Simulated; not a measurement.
**SiN2H (quartet): one geometry, many settings at a displaced geometry (v2)**

Aim: run SiN2H (quartet) at one geometry under a spread of methods and options, and see what each costs and gives.

Program: an electronic-structure code, Gaussian basis. Level of theory: the settings change from run to run. These are calculated values, not measurements.

25 further runs of the same task are left out: 5 for a known fault of the program, 8 that didn't finish, 12 set aside as unsound or not needed. Runs told in other sessions of the task aren't counted.

**1. The system**

The geometry is a PBE0/def2-TZVP stationary point (not a proven minimum) with its atoms shifted at random (size 0.100 Å).

4 atoms, charge 0, spin multiplicity 4.

Atoms are counted from 1 here; the program's logs count them from 0.

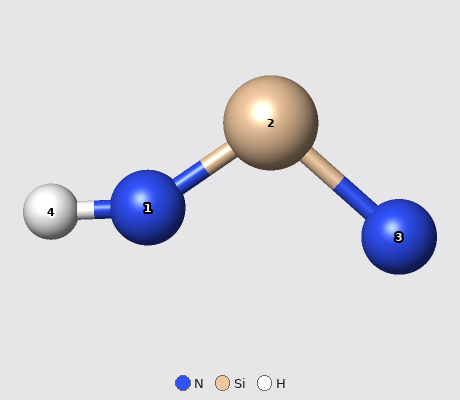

The geometry (nitrogen blue, silicon light orange, hydrogen white); atoms are numbered from 1 in the order of the file.

**2. MRCISD+Q(relaxed)(9,8)/STO-3G**

in.yaml reads:

```yaml
crystal:
  periodic: [false, false, false]
  atoms:
    - {symbol: N, position_ang: [0.102823, -0.481789, 1.247162]}
    - {symbol: Si, position_ang: [-0.062051, 0.535789, 0.023422]}
    - {symbol: N, position_ang: [0.014569, -0.547237, -1.457605]}
    - {symbol: H, position_ang: [0.097678, -0.629659, 2.271756]}
basis:
  gaussian: {orbitals: STO-3G}
magnetization: {spin_polarized: false, initial_magnetization: 3}
correlation: {method: fic_mrcisd_q_relaxed, electrons: outside_noble_gas, active_space: {window: {electrons: 9, orbitals: 8}}}
```

Launch:

```sh
> dft run in.yaml --threads 1 --pin off --events-out ev --progress --plain --max-ram 2393MiB
```

Output:

```text
Functional definition: HF
  name "HF"
  cite "Fock, Z. Phys. 61, 126 (1930) doi:10.1007/BF01340294"
  parent pbe
  exchange = exact_x
  correlation = 0
240 factors; integrals over basis functions are off by at most 2.1e-5 eV
mean field evaluation 1: about -10705.3689 eV, gradient 2.2e1 eV
mean field evaluation 2: about -10705.4095 eV, gradient 2.2e1 eV
mean field evaluation 4: about -10708.3666 eV, gradient 2.6e0 eV
mean field evaluation 8: about -10708.8401 eV, gradient 2.3e0 eV
mean field evaluation 16: about -10708.9829 eV, gradient 4.7e-5 eV
mean field evaluation 32: about -10705.2993 eV, gradient 9.3e0 eV
mean field evaluation 64: about -10708.7807 eV, gradient 2.5e0 eV
mean field -10708.98290872 eV, -393.5478630863 hartree, gradient 2.5e-6 eV, S^2 3.750000; 8 other end points of the search recorded, 0 dependent functions left out
reference -10708.98290872 eV, -393.5478630863 hartree; 16, 13 occupied and 4, 7 virtual orbitals, 240 factors
state -10711.17451937 eV, -393.6284032919 hartree
contracted CI cycle   1: correlation -0.00000000 eV, -0.0000000000 hartree, residual 8.97e0 eV
contracted CI cycle   2: correlation -1.61703624 eV, -0.0594249858 hartree, residual 1.98e0 eV
contracted CI cycle   3: correlation -1.70745277 eV, -0.0627477319 hartree, residual 9.66e-1 eV
contracted CI cycle   4: correlation -1.72706695 eV, -0.0634685398 hartree, residual 4.43e-1 eV
contracted CI cycle   5: correlation -1.73100137 eV, -0.0636131269 hartree, residual 2.31e-1 eV
contracted CI cycle   6: correlation -1.73245684 eV, -0.0636666144 hartree, residual 1.28e-1 eV
contracted CI cycle   7: correlation -1.73291598 eV, -0.0636834878 hartree, residual 8.45e-2 eV
contracted CI cycle   8: correlation -1.73309294 eV, -0.0636899908 hartree, residual 4.78e-2 eV
contracted CI cycle   9: correlation -1.73314592 eV, -0.0636919379 hartree, residual 2.54e-2 eV
contracted CI cycle  10: correlation -1.73316110 eV, -0.0636924957 hartree, residual 1.33e-2 eV
contracted CI cycle  11: correlation -1.73316489 eV, -0.0636926349 hartree, residual 6.27e-3 eV
contracted CI cycle  12: correlation -1.73316591 eV, -0.0636926723 hartree, residual 3.19e-3 eV
contracted CI cycle  13: correlation -1.73316618 eV, -0.0636926824 hartree, residual 1.83e-3 eV
state -10711.17451937 eV, -393.6284032919 hartree; corrected -10712.98234356 eV, -393.6948396055 hartree
Total energy: -10712.98234356 eV, -393.6948396055 hartree
```

Wall time 4 s (1 thread of Arm Neoverse V1, shared host).

From the report: 1,568 determinants; active occupations 1.97, 1.92, 1.88, 1.05, 1.01, 1.00, 0.12, 0.05.

**3. BCCD(T)/cc-pVDZ**

Edit in.yaml of step 2 so:

```diff
@@ -8,4 +8,6 @@
 basis:
-  gaussian: {orbitals: STO-3G}
+  gaussian: {orbitals: cc-pVDZ}
 magnetization: {spin_polarized: false, initial_magnetization: 3}
-correlation: {method: fic_mrcisd_q_relaxed, electrons: outside_noble_gas, active_space: {window: {electrons: 9, orbitals: 8}}}
+hamiltonian: {xc: {name: PBE0}}
+correlation: {method: bccd_t, electrons: outside_noble_gas}
+scf: {omitted_lower_state_checks: [cluster_reference]}
```

The command is unchanged.

Output:

```text
Functional definition: PBE0
  name "PBE0"
  cite "Adamo & Barone, J. Chem. Phys. 110, 6158 (1999) doi:10.1063/1.478522"
  cite "Perdew, Burke & Ernzerhof, Phys. Rev. Lett. 77, 3865 (1996) doi:10.1103/PhysRevLett.77.3865"
  parent pbe
  parameter a = 0.25
  parameter kappa = 0.804
  parameter beta = 0.06672455060314922
  exchange = (1 - a)*pbe_x(kappa = kappa, mu = beta*pi^2/3) + a*exact_x
  correlation = pbe_c(beta = beta)
these checks for a lower state are left out or cut short: cluster_reference
501 factors; integrals over basis functions are off by at most 1.5e-3 eV
mean field evaluation 1: about -10853.8107 eV, gradient 5.7e1 eV
mean field evaluation 2: about -10853.8859 eV, gradient 5.7e1 eV
mean field evaluation 4: about -10846.5480 eV, gradient 5.5e1 eV
mean field evaluation 8: about -10862.0104 eV, gradient 1.3e0 eV
mean field evaluation 16: about -10862.0264 eV, gradient 1.8e-3 eV
mean field evaluation 32: about -10837.2901 eV, gradient 3.1e1 eV
mean field evaluation 64: about -10862.0236 eV, gradient 3.5e-1 eV
mean field -10862.02639257 eV, -399.1721073809 hartree, gradient 4.1e-6 eV, S^2 3.750000; 2 other end points of the search recorded, 0 dependent functions left out
7 core orbitals not correlated: weight in the atoms' cores, before any rotation towards them, 1.000 or more for the frozen orbitals, at most 0.000 for the correlated occupied ones
reference -10837.00056800 eV, -398.2524252913 hartree; 9, 6 occupied and 35, 38 virtual orbitals, 501 factors
second order -10.49123472 eV of doubles, -0.59270921 eV of singles
cycle   1  -10.53095721 eV  change    5.6e-1 eV  update   1.6e-1
cycle   2  -10.97416023 eV  change   -4.4e-1 eV  update   8.6e-2
cycle   3  -11.09997178 eV  change   -1.3e-1 eV  update   2.7e-2
cycle   4  -11.14282978 eV  change   -4.3e-2 eV  update   1.3e-2
cycle   5  -11.14164816 eV  change    1.2e-3 eV  update   6.5e-3
cycle   6  -11.14001802 eV  change    1.6e-3 eV  update   4.5e-3
cycle   7  -11.13828297 eV  change    1.7e-3 eV  update   2.8e-3
cycle   8  -11.13793865 eV  change    3.4e-4 eV  update   1.5e-3
cycle   9  -11.13783865 eV  change    1.0e-4 eV  update   6.9e-4
cycle  10  -11.13754372 eV  change    2.9e-4 eV  update   4.2e-4
cycle  11  -11.13744050 eV  change    1.0e-4 eV  update   2.5e-4
cycle  12  -11.13744492 eV  change   -4.4e-6 eV  update   1.6e-4
cycle  13  -11.13734894 eV  change    9.6e-5 eV  update   8.8e-5
cycle  14  -11.13734062 eV  change    8.3e-6 eV  update   5.8e-5
cycle  15  -11.13734280 eV  change   -2.2e-6 eV  update   3.2e-5
cycle  16  -11.13733162 eV  change    1.1e-5 eV  update   1.9e-5
perturbative correction -0.48650191 eV, -0.0178786154 hartree
Total energy: -10848.62440154 eV, -398.6795932947 hartree
Checks for a lower state left out: cluster_reference
```

Run time: 6 s. Hardware: 1 thread of Arm Neoverse V1, shared host.

From the report: correlation -11.6238 eV; largest double amplitude 0.08.

**4. BCCD(T) on ROHF/cc-pVDZ**

Edit in.yaml of step 3 so:

```diff
@@ -10,4 +10,4 @@
 magnetization: {spin_polarized: false, initial_magnetization: 3}
-hamiltonian: {xc: {name: PBE0}}
-correlation: {method: bccd_t, electrons: outside_noble_gas}
-scf: {omitted_lower_state_checks: [cluster_reference]}
+correlation: {method: bccd_t, electrons: outside_noble_gas, diis_vectors: 4}
+accuracy: high
+scf: {lower_state_search: light}
```

Launched as before.

Output:

```text
Functional definition: HF
  name "HF"
  cite "Fock, Z. Phys. 61, 126 (1930) doi:10.1007/BF01340294"
  parent pbe
  exchange = exact_x
  correlation = 0
1089 factors; integrals over basis functions are off by at most 3.6e-9 eV
mean field evaluation 1: about -10833.6975 eV, gradient 3.3e1 eV
mean field evaluation 2: about -10833.7470 eV, gradient 3.3e1 eV
mean field evaluation 4: about -10837.1273 eV, gradient 8.7e0 eV
mean field evaluation 8: about -10837.5408 eV, gradient 5.9e-1 eV
mean field evaluation 16: about -10837.7531 eV, gradient 8.4e-2 eV
mean field evaluation 32: about -10837.5493 eV, gradient 5.8e-1 eV
mean field evaluation 64: about -10837.7531 eV, gradient 7.9e-2 eV
mean field evaluation 96: about -10837.7153 eV, gradient 1.6e0 eV
mean field evaluation 128: about -10830.7529 eV, gradient 1.9e1 eV
mean field evaluation 160: about -10836.2313 eV, gradient 8.8e-1 eV
mean field evaluation 192: about -10836.6644 eV, gradient 5.7e0 eV
mean field evaluation 224: about -10836.2046 eV, gradient 1.1e-3 eV
mean field evaluation 256: about -10834.5209 eV, gradient 6.6e0 eV
mean field evaluation 288: about -10830.2319 eV, gradient 1.5e1 eV
mean field evaluation 320: about -10835.8919 eV, gradient 1.7e1 eV
mean field evaluation 352: about -10836.4400 eV, gradient 1.8e0 eV
mean field evaluation 384: about -10834.2590 eV, gradient 2.3e0 eV
mean field evaluation 416: about -10833.5454 eV, gradient 3.0e-3 eV
mean field -10837.75333940 eV, -398.2800891297 hartree, gradient 1.9e-8 eV, S^2 3.750000; 10 other end points of the search recorded, 0 dependent functions left out
mean field evaluation 448: about -10838.1488 eV, gradient 8.0e-1 eV
mean field evaluation 480: about -10838.2360 eV, gradient 1.4e-1 eV
determinant -10837.75333940 eV, -398.2800891297 hartree, with singles and doubles -10848.19460696 eV, -398.6637986354 hartree
determinant -10836.57501022 eV, -398.2367863311 hartree, with singles and doubles -10846.10763730 eV, -398.5871039151 hartree
determinant -10836.20462732 eV, -398.2231750106 hartree, with singles and doubles -10846.23666748 eV, -398.5918456864 hartree
determinant -10835.99607611 eV, -398.2155108949 hartree, with singles and doubles -10847.44241872 eV, -398.6361562274 hartree
7 core orbitals not correlated: weight in the atoms' cores, before any rotation towards them, 1.000 or more for the frozen orbitals, at most 0.000 for the correlated occupied ones
reference -10837.75333940 eV, -398.2800891297 hartree; 9, 6 occupied and 35, 38 virtual orbitals, 1089 factors
second order -8.72052175 eV of doubles, -0.22684665 eV of singles
cycle   1  -10.37423676 eV  change    6.7e-2 eV  update   8.0e-2
cycle   2  -10.47585560 eV  change   -1.0e-1 eV  update   3.1e-2
cycle   3  -10.46722861 eV  change    8.6e-3 eV  update   1.9e-2
cycle   4  -10.44694215 eV  change    2.0e-2 eV  update   1.5e-2
cycle   5  -10.44994898 eV  change   -3.0e-3 eV  update   1.1e-2
cycle   6  -10.44763755 eV  change    2.3e-3 eV  update   6.4e-3
cycle   7  -10.44041710 eV  change    7.2e-3 eV  update   2.7e-3
cycle   8  -10.43947880 eV  change    9.4e-4 eV  update   1.2e-3
cycle   9  -10.43899354 eV  change    4.9e-4 eV  update   6.0e-4
cycle  10  -10.43909824 eV  change   -1.0e-4 eV  update   3.2e-4
cycle  11  -10.43885623 eV  change    2.4e-4 eV  update   1.7e-4
cycle  12  -10.43889477 eV  change   -3.9e-5 eV  update   1.1e-4
cycle  13  -10.43891701 eV  change   -2.2e-5 eV  update   7.2e-5
cycle  14  -10.43890098 eV  change    1.6e-5 eV  update   4.6e-5
cycle  15  -10.43893856 eV  change   -3.8e-5 eV  update   2.9e-5
cycle  16  -10.43893480 eV  change    3.8e-6 eV  update   1.7e-5
cycle  17  -10.43894254 eV  change   -7.7e-6 eV  update   1.2e-5
cycle  18  -10.43894366 eV  change   -1.1e-6 eV  update   8.6e-6
cycle  19  -10.43894159 eV  change    2.1e-6 eV  update   6.3e-6
cycle  20  -10.43894244 eV  change   -8.5e-7 eV  update   4.9e-6
cycle  21  -10.43894034 eV  change    2.1e-6 eV  update   3.8e-6
cycle  22  -10.43893985 eV  change    4.9e-7 eV  update   2.8e-6
cycle  23  -10.43893899 eV  change    8.6e-7 eV  update   1.7e-6
cycle  24  -10.43893824 eV  change    7.5e-7 eV  update   1.1e-6
cycle  25  -10.43893858 eV  change   -3.4e-7 eV  update   7.8e-7
cycle  26  -10.43893840 eV  change    1.8e-7 eV  update   5.2e-7
cycle  27  -10.43893843 eV  change   -3.1e-8 eV  update   3.8e-7
cycle  28  -10.43893853 eV  change   -1.0e-7 eV  update   2.7e-7
cycle  29  -10.43893849 eV  change    4.6e-8 eV  update   1.8e-7
cycle  30  -10.43893870 eV  change   -2.1e-7 eV  update   1.5e-7
cycle  31  -10.43893870 eV  change  -3.0e-10 eV  update   1.1e-7
cycle  32  -10.43893855 eV  change    1.5e-7 eV  update   9.5e-8
cycle  33  -10.43893817 eV  change    3.8e-7 eV  update   1.5e-7
cycle  34  -10.43893825 eV  change   -7.8e-8 eV  update   8.6e-8
cycle  35  -10.43893819 eV  change    6.6e-8 eV  update   6.1e-8
cycle  36  -10.43893817 eV  change    1.4e-8 eV  update   4.8e-8
cycle  37  -10.43893820 eV  change   -2.4e-8 eV  update   3.3e-8
cycle  38  -10.43893819 eV  change   6.8e-10 eV  update   2.2e-8
cycle  39  -10.43893821 eV  change   -1.2e-8 eV  update   1.3e-8
cycle  40  -10.43893820 eV  change    4.6e-9 eV  update   7.5e-9
cycle  41  -10.43893820 eV  change   -2.4e-9 eV  update   4.4e-9
cycle  42  -10.43893820 eV  change   9.9e-11 eV  update   3.1e-9
cycle  43  -10.43893820 eV  change  -2.1e-11 eV  update   2.3e-9
cycle  44  -10.43893821 eV  change   -1.5e-9 eV  update   1.7e-9
cycle  45  -10.43893821 eV  change  -5.1e-10 eV  update   1.3e-9
cycle  46  -10.43893821 eV  change   -1.2e-9 eV  update   1.0e-9
cycle  47  -10.43893821 eV  change  -6.0e-10 eV  update  7.4e-10
cycle  48  -10.43893821 eV  change  -2.9e-10 eV  update  5.1e-10
perturbative correction -0.48591361 eV, -0.0178569957 hartree
Total energy: -10848.67819121 eV, -398.6815700289 hartree
```

Wall time 21 s (1 thread of Arm Neoverse V1, shared host).

From the report: correlation -10.9249 eV; largest double amplitude 0.08.

**5. BCCD on ROHF/cc-pVDZ**

Edit in.yaml of step 4 so:

```diff
@@ -10,4 +10,3 @@
 magnetization: {spin_polarized: false, initial_magnetization: 3}
-correlation: {method: bccd_t, electrons: outside_noble_gas, diis_vectors: 4}
-accuracy: high
-scf: {lower_state_search: light}
+correlation: {method: bccd, electrons: outside_noble_gas}
+output: {forces: true}
```

Launched as before.

Output:

```text
Functional definition: HF
  name "HF"
  cite "Fock, Z. Phys. 61, 126 (1930) doi:10.1007/BF01340294"
  parent pbe
  exchange = exact_x
  correlation = 0
501 factors; integrals over basis functions are off by at most 1.5e-3 eV
mean field evaluation 1: about -10833.6939 eV, gradient 3.3e1 eV
mean field evaluation 2: about -10833.7461 eV, gradient 3.3e1 eV
mean field evaluation 4: about -10837.1268 eV, gradient 8.7e0 eV
mean field evaluation 8: about -10837.5406 eV, gradient 5.9e-1 eV
mean field evaluation 16: about -10837.7529 eV, gradient 8.3e-2 eV
mean field evaluation 32: about -10837.5594 eV, gradient 6.1e-1 eV
mean field evaluation 64: about -10837.3061 eV, gradient 2.7e0 eV
mean field evaluation 96: about -10834.8646 eV, gradient 8.7e0 eV
mean field evaluation 128: about -10831.7947 eV, gradient 2.8e1 eV
mean field evaluation 160: about -10824.7189 eV, gradient 5.0e1 eV
mean field evaluation 192: about -10826.8395 eV, gradient 2.5e1 eV
mean field evaluation 224: about -10836.2045 eV, gradient 1.2e-2 eV
mean field evaluation 256: about -10836.5749 eV, gradient 4.5e-3 eV
mean field evaluation 288: about -10831.9642 eV, gradient 1.9e1 eV
mean field evaluation 320: about -10836.1476 eV, gradient 6.7e0 eV
mean field evaluation 352: about -10837.7532 eV, gradient 1.2e-3 eV
mean field evaluation 384: about -10832.3408 eV, gradient 2.2e1 eV
mean field evaluation 416: about -10833.5449 eV, gradient 1.6e-1 eV
mean field -10837.75318857 eV, -398.2800835868 hartree, gradient 1.5e-6 eV, S^2 3.750000; 10 other end points of the search recorded, 0 dependent functions left out
mean field evaluation 448: about -10838.2338 eV, gradient 2.0e-1 eV
mean field evaluation 480: about -10837.9995 eV, gradient 1.1e0 eV
determinant -10837.75318857 eV, -398.2800835868 hartree, with singles and doubles -10848.19446189 eV, -398.6637933041 hartree
determinant -10836.57485661 eV, -398.2367806861 hartree, with singles and doubles -10846.10748183 eV, -398.5870982017 hartree
determinant -10836.20446776 eV, -398.2231691468 hartree, with singles and doubles -10846.23651087 eV, -398.5918399313 hartree
determinant -10835.99591592 eV, -398.2155050082 hartree, with singles and doubles -10847.44228177 eV, -398.6361511946 hartree
7 core orbitals not correlated: weight in the atoms' cores, before any rotation towards them, 1.000 or more for the frozen orbitals, at most 0.000 for the correlated occupied ones
reference -10837.75318857 eV, -398.2800835868 hartree; 9, 6 occupied and 35, 38 virtual orbitals, 501 factors
second order -8.72050453 eV of doubles, -0.22684809 eV of singles
cycle   1  -10.37424256 eV  change    6.7e-2 eV  update   8.0e-2
cycle   2  -10.47586230 eV  change   -1.0e-1 eV  update   3.1e-2
cycle   3  -10.46723550 eV  change    8.6e-3 eV  update   1.9e-2
cycle   4  -10.44694966 eV  change    2.0e-2 eV  update   1.5e-2
cycle   5  -10.44995630 eV  change   -3.0e-3 eV  update   1.1e-2
cycle   6  -10.44770957 eV  change    2.2e-3 eV  update   6.4e-3
cycle   7  -10.44067061 eV  change    7.0e-3 eV  update   2.7e-3
cycle   8  -10.43901318 eV  change    1.7e-3 eV  update   1.2e-3
cycle   9  -10.43904595 eV  change   -3.3e-5 eV  update   5.3e-4
cycle  10  -10.43882402 eV  change    2.2e-4 eV  update   2.7e-4
cycle  11  -10.43895878 eV  change   -1.3e-4 eV  update   1.6e-4
cycle  12  -10.43892950 eV  change    2.9e-5 eV  update   9.5e-5
cycle  13  -10.43892562 eV  change    3.9e-6 eV  update   5.5e-5
cycle  14  -10.43894351 eV  change   -1.8e-5 eV  update   3.1e-5
cycle  15  -10.43893607 eV  change    7.4e-6 eV  update   1.9e-5
cycle  16  -10.43893660 eV  change   -5.3e-7 eV  update   1.3e-5
cycle  17  -10.43894426 eV  change   -7.7e-6 eV  update   9.4e-6
cycle  18  -10.43894492 eV  change   -6.7e-7 eV  update   5.9e-6
cycle  19  -10.43894785 eV  change   -2.9e-6 eV  update   4.2e-6
cycle  20  -10.43894811 eV  change   -2.6e-7 eV  update   3.1e-6
cycle  21  -10.43894598 eV  change    2.1e-6 eV  update   1.9e-6
cycle  22  -10.43894599 eV  change   -1.8e-9 eV  update   1.0e-6
cycle  23  -10.43894579 eV  change    1.9e-7 eV  update   5.4e-7
cycle  24  -10.43894562 eV  change    1.7e-7 eV  update   3.1e-7
WARN: the results are in doubt because among natural orbitals full CI differs from the method by -0.134 eV
the calculation of the forces begins
Total energy: -10848.19213418 eV, -398.6637077625 hartree
Atom 0 at     0.102823    -0.481789     1.247162 Å, force     0.023494    -0.729324     1.630128 eV/Å
Atom 1 at    -0.062051     0.535789     0.023422 Å, force    -0.118757     1.055690     0.045171 eV/Å
Atom 2 at     0.014569    -0.547237    -1.457605 Å, force     0.047834    -0.497974    -0.762501 eV/Å
Atom 3 at     0.097678    -0.629659     2.271756 Å, force     0.047429     0.171608    -0.912798 eV/Å
Dipole moment:    -0.033106     0.205993     0.302107 e Å
In doubt: among natural orbitals full CI differs from the method by -0.134 eV
```

Wall time 15 s (1 thread of Arm Neoverse V1, shared host).

From the report: correlation -10.4389 eV; largest double amplitude 0.08. Mind the lines of doubt at the end of the log.

**6. All runs side by side**

 † marks a result that the program doubts.

| level | correlated | functions | energy (eV) | time |
| --- | --- | --- | --- | --- |
| MRCISD+Q(relaxed)(9,8)/STO-3G | outside noble gas | 20 | -10712.9823 | 4 s |
| BCCD(T)/cc-pVDZ (on PBE0 orbitals) | outside noble gas | 51 | -10848.6244 | 6 s |
| BCCD(T) on ROHF/cc-pVDZ | outside noble gas | 51 | -10848.6782 | 21 s |
| BCCD on ROHF/cc-pVDZ † | outside noble gas | 51 | -10848.1921 | 15 s |

**7. Outcome**

| quantity | value |
| --- | --- |
| runs | 4 |
| quickest | MRCISD+Q(relaxed)(9,8)/STO-3G, 4 s |
| slowest | BCCD(T) on ROHF/cc-pVDZ, 21 s |

In words: Total energies in different bases, with other cores or another treatment of relativity can't be set against each other. BCCD(T) on ROHF/cc-pVDZ took 5 times as long as MRCISD+Q(relaxed)(9,8)/STO-3G; the jobs differ in more than the method.
